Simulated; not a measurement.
# Single-point calculation, with input and output: LaIr$_{3}$B$_{2}$

LaIr$_{3}$B$_{2}$ (6 atoms in the cell), computed with DFT PBE, scalar-relativistic, plane waves, PAW, no spin polarisation.

The structure derives from an entry of the Crystallography Open Database.

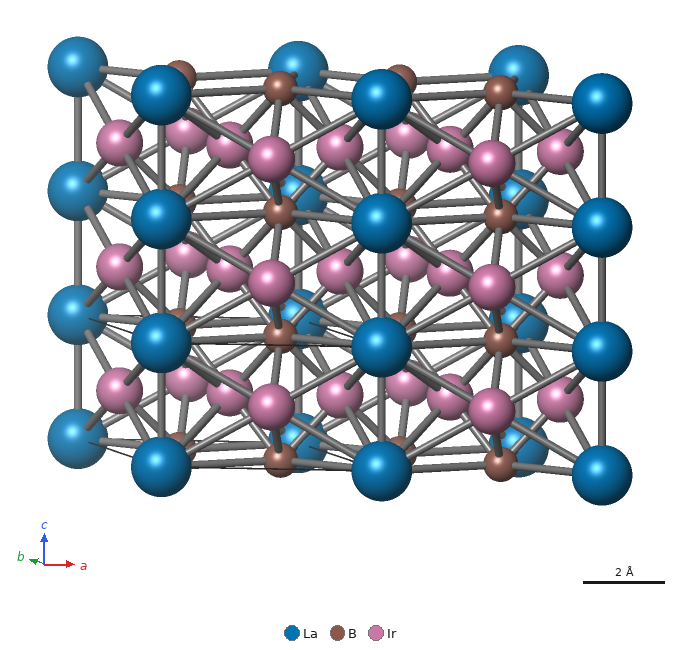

The structure (ball-and-stick view of the cell of the calculation, repeated 2 × 1 × 3, seen slightly off an axis). An atom can appear more than once, as a periodic image.

**Input**
```yaml
crystal:
  lattice:
    - [5.56141592, 0.0, 0.0]
    - [-2.78070796, 4.81632747, 0.0]
    - [0.0, 0.0, 3.12635223]
  atoms:
    - { symbol: La, position: [0.0, 0.0, 0.0] }
    - { symbol: B, position: [0.3333333333, 0.6666666667, 0.0] }
    - { symbol: B, position: [0.6666666667, 0.3333333333, 0.0] }
    - { symbol: Ir, position: [0.5, 0.0, 0.5] }
    - { symbol: Ir, position: [0.5, 0.5, 0.5] }
    - { symbol: Ir, position: [0.0, 0.5, 0.5] }
basis:
  ecutwfc: 420
kpoints:
  mp_grid: { grid: [6, 6, 6] }
hamiltonian:
  xc: pbe
scf:
  occupations: { method: gaussian, width: 0.1 }
output:
  forces: true
  stress: true
  eigenvalues: true
```

Machine: 8 threads of Intel Xeon (Sapphire Rapids), 64 GiB of memory available, shared host.

Launch command:
```bash
dft run input.yaml --threads 8 --pin off --max-ram 14336MiB --backend cpu --events-out ev --progress --plain --runs-dir out
```

**The program's output**
```
Engine: dft, x86_64-unknown-linux-gnu
Pseudopotentials: kind: paw
Pseudopotential: La, paw, valence charge 11, recommended cutoff 420 eV (normal), La.paw
Pseudopotential: B, paw, valence charge 3, recommended cutoff 420 eV (normal), B.paw
Pseudopotential: Ir, paw, valence charge 17, recommended cutoff 420 eV (normal), Ir.paw
Functional definition: PBE
  parameter kappa = 0.804
  parameter beta = 0.06672455060314922
  exchange = pbe_x(kappa = kappa, mu = beta*pi^2/3)
  correlation = pbe_c(beta = beta)
Crystal: 6 atoms, lattice volume = 83.741 Å³
Basis set: ecut = 420 eV, 1631 PW (Γ), exchange–correlation on 80×80×48 points (8 copies of the dense FFT grid, shifted against one another)
Bands: 41, of which v1, the nominal top of the filled ones, is band 34 counted from 1 (33 counted from 0)
Symmetry: 24 space group operations
Space group: P6/mmm (ITA 191), of the structure as read, at distance tolerance 4.4e-5 Å
k-points: 28 of 216
Non-local potential: La, projectors of the file, l = 0: 3, l = 1: 2, l = 2: 2, l = 3: 3
Non-local potential: B, projectors of the file, l = 0: 2, l = 1: 2, l = 2: 1
Non-local potential: Ir, projectors of the file, l = 0: 3, l = 1: 2, l = 2: 2, l = 3: 1
PAW form: soft (Blöchl's): semilocal exchange-correlation on the pseudo side does not see the compensation charge
PAW one-centre angular grid: La, 590 points (default); XC on 64 Gauss nodes
PAW one-centre angular grid: B, 110 points (default); XC on 64 Gauss nodes
PAW one-centre angular grid: Ir, 590 points (default); XC on 64 Gauss nodes
Initial density: superposition of atomic densities (neutral atoms: chi_scale 0, normalization atom), corrected by the library's trained network
Initial wavefunctions: pseudopotential atomic-orbital guess
Functional: x = pbe(κ = 0.804, μ = 0.2195149727645171), c = pbe(β = 0.06672455060314922)
SCF iter   1: F=—  HF=-42371.619164 eV  |F-HF|=—  |Δ(HF+E_count)|=         —  Δρ=3.82e-3  dr2=1.31e-2  ethr=1.77e-3  ⟨swp⟩=4.4  Hψ=3880  notcnv=0
preconditioner: auto → Kerker (q_TF=auto, 2.635 Å⁻¹)  [metal: Δε(μ)=0.001 eV  Ē_g=7.760 eV  σ=0.100 eV  W_gap=0.01  n_scr=32 (ndim 8)  ℏωp=26.3 eV  f_vac=0.000  D(μ)=2.98/eV (n_scr^D=26)]
SCF iter   2: F=—  HF=-42371.618060 eV  |F-HF|=—  |Δ(HF+E_count)|=   1.10e-3  Δρ=2.04e-3  dr2=3.63e-3  ethr=1.92e-5  ⟨swp⟩=2.6  Hψ=2262  notcnv=0  defer=17
SCF iter   3: F=—  HF=-42371.617948 eV  |F-HF|=—  |Δ(HF+E_count)|=   1.12e-4  Δρ=3.55e-4  dr2=1.18e-4  ethr=5.34e-6  ⟨swp⟩=2.0  Hψ=1709  notcnv=0  defer=19
SCF iter   4: F=—  HF=-42371.617925 eV  |F-HF|=—  |Δ(HF+E_count)|=   2.31e-5  Δρ=1.36e-4  dr2=2.11e-5  ethr=1.74e-7  ⟨swp⟩=2.0  Hψ=1998  notcnv=0  defer=19
SCF iter   5: F=—  HF=-42371.617909 eV  |F-HF|=—  |Δ(HF+E_count)|=   1.55e-5  Δρ=3.52e-5  dr2=9.82e-7  ethr=3.10e-8  ⟨swp⟩=2.0  Hψ=1629  notcnv=0  defer=28
SCF iter   6: F=-42371.617909 eV  HF=-42371.617909 eV  |F-HF|=8.19e-9  |Δ(HF+E_count)|=   9.09e-8  Δρ=6.64e-6  dr2=4.54e-8  ethr=1.47e-10  ⟨swp⟩=10.7  Hψ=5393  notcnv=0
SCF 1 converged in 6 iterations: F = -42371.617909 eV  dr2 = 4.54e-8
  greatest PAW one-centre occupation: 1.000 electrons in one spin orbital (limit 2), on the Ir atom at site 5 (counted from 0), in its partial waves of l = 0
```

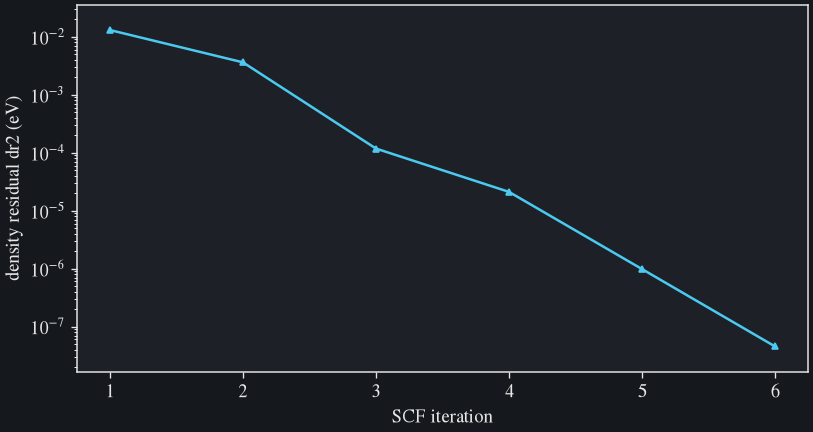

Convergence of the self-consistent field: density residual dr2 against the SCF iteration. The residual falls at every step.

```
SCF converged after 6 iterations
Free energy (F): -42371.617909 eV
Harris-Foulkes:  -42371.617909 eV  (|F-HF|=8.19e-9)
Internal energy: -42371.603533 eV  (E = F + TS)
E sigma→0 (E₀):  -42371.610721 eV
Entropy (-TS):   -0.014376 eV (-2.396 meV/atom)
Fermi energy:    19.635962 eV
--- Per-component energies (eV) ---
  E_band       = -413.353544
  E_kinetic    = 2160.804073
  E_local      = -4863.934801  (includes V_loc(G=0)·N_el)
  E_nonlocal   = 337.441020
  E_hartree    = 1923.089189
  E_xc         = -1010.036635
  E_vxc        = -1127.631130  (∫ρ·V_xc dr)
  E_paw        = -33245.091625  (= ΣΔE_a)
  E_vpaw       = -766.209503  (= ΣTr[D̂ρ^β])
  E_aug_tail   = 0.000176  (compensation charges beyond the density's cutoff)
  E_ewald      = -7673.874930
  E_smearing   = -0.014376  (= −TS)
  E_closure    = -0.000000  (closes the sum)
  Σ components = -42371.617909   (vs F -42371.617909, Δ=0.00e0)
--- Forces (eV/Å), atoms counted from 1 ---
  atom   1  La     0.00000000    -0.00000000     0.00000000
  atom   2  B     -0.00000000     0.00000000     0.00000000
  atom   3  B      0.00000000    -0.00000000     0.00000000
  atom   4  Ir     0.00000000    -0.00000000     0.00000000
  atom   5  Ir     0.00000000    -0.00000000     0.00000000
  atom   6  Ir    -0.00000000     0.00000000     0.00000000
  max |Σ_I F_I| component: 3.79e-29 eV/Å
--- Stress (GPa, compression-positive) ---
        1.045686      -0.000000       0.000000
        0.000000       1.045686       0.000000
        0.000000       0.000000       2.970652
  P = ⅓ Tr σ = 1.6873 GPa (16.873 kbar)
--- Band table (eV; the first three rows and the last of 28) ---
  k-point 0: bands = ["-72.6807", "-72.6562", "-72.6562", "-30.0886", "-29.7270", "-29.7270", "-29.5744", "-29.5225", "-29.5225", "-29.3452", "-29.3452", "-29.2214", "-12.6238", "3.5529", "3.5529", "4.9365", "7.8278", "12.2502", "12.2502", "12.8230", "13.4190", "13.7019", "14.7288", "15.0100", "15.0100", "16.7524", "16.7524", "17.7448", "17.7448", "18.6166", "18.6166", "18.9312", "18.9730", "18.9730", "20.2652", "20.2901", "20.7116", "21.7324", "21.7324", "22.0376", "22.0376"]
  k-point 1: bands = ["-72.6800", "-72.6555", "-72.6555", "-30.0858", "-29.7244", "-29.7244", "-29.5997", "-29.5462", "-29.5462", "-29.3431", "-29.3431", "-29.2196", "-12.5147", "3.6425", "3.6425", "4.0306", "8.2977", "11.5137", "12.8016", "12.8016", "13.6098", "14.8751", "15.2443", "15.2732", "15.2732", "15.7537", "15.7537", "17.8506", "17.8506", "18.0532", "18.0532", "18.5525", "19.7578", "19.9201", "19.9201", "20.7259", "21.2558", "21.8170", "21.8170", "21.8742", "21.8742"]
  k-point 2: bands = ["-72.6786", "-72.6541", "-72.6541", "-30.0801", "-29.7194", "-29.7194", "-29.6499", "-29.5935", "-29.5935", "-29.3389", "-29.3389", "-29.2161", "-12.2837", "2.5526", "3.8287", "3.8287", "9.4953", "10.4424", "13.0476", "14.0290", "14.0290", "14.6486", "14.6486", "15.8931", "16.1087", "16.1087", "16.2545", "17.5630", "17.5630", "17.9276", "18.0768", "18.0768", "19.0502", "19.0502", "19.1685", "20.7547", "20.8899", "20.8899", "22.1356", "22.5660", "22.5660"]
  k-point 27: bands = ["-72.6656", "-72.6656", "-72.6534", "-29.8866", "-29.8866", "-29.6812", "-29.6459", "-29.6459", "-29.6170", "-29.3745", "-29.2892", "-29.2892", "-12.1645", "1.9919", "3.9662", "3.9662", "11.0064", "11.0064", "12.5562", "12.5562", "14.2654", "15.0974", "15.1129", "15.1129", "15.5108", "15.5108", "15.5895", "17.6564", "17.6564", "17.9557", "17.9557", "18.1165", "19.2557", "19.3543", "19.3543", "19.4669", "20.8833", "22.0582", "22.0582", "22.5334", "22.5903"]
```

**Summary**

```csv
quantity,value
outcome,converged
space group (tolerance 0.01 Å),P6/mmm (191)
electrons treated,68
free energy,−42371.6179 eV
Fermi energy,19.636 eV
gap on the k-point mesh,none (metallic)
pressure,1.69 GPa
largest force (length of the vector),under 0.001 eV/Å
wall time,1.1 s (CPU time 5.8 s)
peak memory,0.6 GiB
```

Spin–orbit coupling is left out, which matters for Ir.
